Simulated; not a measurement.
# Band structure of TiO₂

Rutile (TiO₂) in the tetragonal space group P4₂/mnm, with a = 4.592 Å and c = 2.957 Å. The bands below were computed with r²SCAN (a plane-wave cutoff of 500 eV and 6 × 6 × 10 k-points). Dots are the computed points. Zero is the top of the valence band.

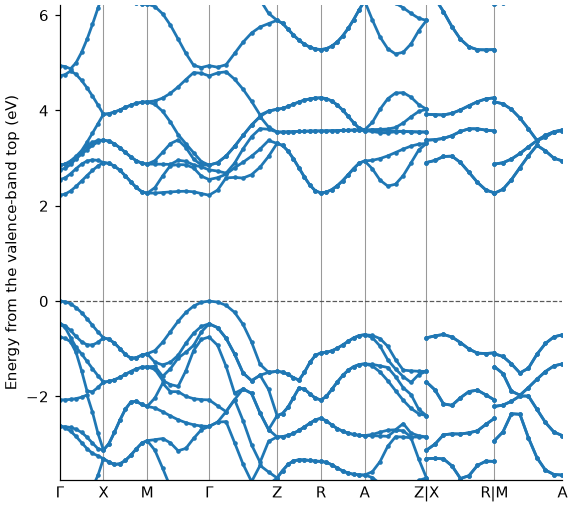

Both band edges lie at Γ on this path. The gap is 2.22 eV and direct on this path, to within 0.01 eV.

| point | highest filled (eV) | lowest empty (eV) | difference (eV) |
| --- | --- | --- | --- |
| Γ | 0.00 | 2.22 | 2.22 |
| X | −0.77 | 2.91 | 3.68 |
| M | −1.11 | 2.26 | 3.37 |
| Z | −1.47 | 3.31 | 4.78 |
| R | −1.09 | 2.27 | 3.36 |
| A | −0.71 | 2.94 | 3.65 |

Measured cost of the runs behind these results (r2SCAN, TiO2, 6 atoms, k-mesh 6×6×10, cutoff 500 eV), all on 4 threads of Arm Neoverse V1, shared host:

| run | dense mesh | wall time |
| --- | --- | --- |
| SCF | – | 6.3 s |
| SCF, dense-mesh levels and bands, from a saved state | 8×8×12 | 9 s |
